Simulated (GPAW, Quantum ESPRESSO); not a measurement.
SnP (I4mm), P K edge of atom 2, with 1 Sn at 2.55 Å and 4 Sn at 2.74 Å (distorted square pyramidal, site symmetry 4mm). Method: Quantum ESPRESSO XSpectra, LDA, excited-electron core hole (neutral cell), 8-atom cell with 5.4 Å between holes, 6×6×6 k points, dipole transitions, Lorentzian half width 0.3 eV up to 4 eV, rising linearly to 2.5 eV at 25 eV.

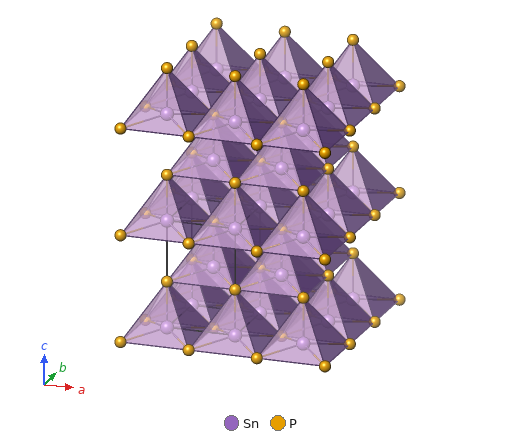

The structure (tin purple, phosphorus orange). 2×2×2 conventional cells are drawn. Some periodic images of atoms are drawn too.

```xyz
2
Lattice="-1.9155 1.9155 2.9815 1.9155 -1.9155 2.9815 1.9155 1.9155 -2.9815" Properties=species:S:1:pos:R:3 pbc="T T T"
Sn    0.0000    0.0000    0.0000
P     0.0000    0.0000    2.5522
```

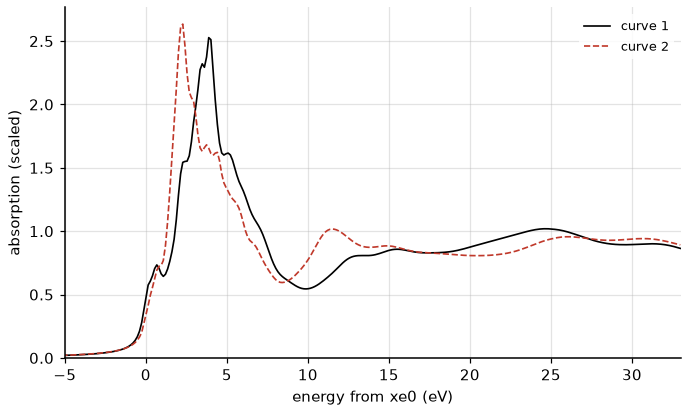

Energy from the energy zero of the input (xe0, at the border of filled and empty states); a common scale on which the isotropic spectrum has a mean of 1 over the first 20 eV.

Question: The curves are for the electric vector along different Cartesian axes of the cell as given, averaged over the symmetry-equivalent atoms. Which is which?

Curve 1: along x (⊥ c) (the other in-plane axis gives the same curve within 3 %), main maxima 0.7 eV (0.73) and 3.9 eV (2.53). Curve 2: along z (c), main maxima 2.3 eV (2.63), 3.8 eV (1.68) and 11.5 eV (1.02). A K edge sees empty p states on the absorber. Each direction probes the empty orbitals that point along it. The primitive cell holds an odd number of electrons, so a spin-paired run has to come out metallic; that is right for a metal, but some such compounds are magnetic or distorted insulators. The holes are only 5.4 Å apart, so the shape is probably not converged with cell size; no larger cell was run here.

Run times and hardware (LDA, SnP, cutoff 47 Ry), on shared hosts:

| program | run | atoms | k-mesh | core hole | hardware | wall time |
| --- | --- | --- | --- | --- | --- | --- |
| Quantum ESPRESSO's pw.x | SCF | 2 | 10×10×10 | – | 4 MPI ranks of Arm Neoverse V2 | 8.8 s |
| Quantum ESPRESSO's pw.x | SCF | 8 | 5×5×5 | XCH | 4 MPI ranks of Arm Neoverse V2 | 29 s |
| Quantum ESPRESSO's xspectra.x | a stored spectrum broadened anew | 8 | 6×6×6 | XCH | 1 thread of Arm Neoverse V2 | 5.7 s |

Each time is that of one step. Some steps read the files of earlier runs, which need not all be listed here.

[Banner, clock and machine lines of the logs are left out without a mark of their own.]

[Logs are printed without paths, hosts, clocks, repeated set-up lines and the standing remarks that a program may print on its own settings, such as how far it seeks lower states.]

[Hosts, paths, dates, database ids (printed as entryN), source tags and the programs' standing remarks are cut or masked in the printed files.]

[Lists of maxima count a maximum above −3 eV only where it reaches 4 % of the highest in the window and stands out from its surroundings by 2 % of it (1.5 % where it reaches 55 %); shoulders and weaker maxima are passed over, and of the rest the first, up to two pre-edge ones and the few strongest are named.]

[This study's Quantum ESPRESSO runs used version 7.5.]
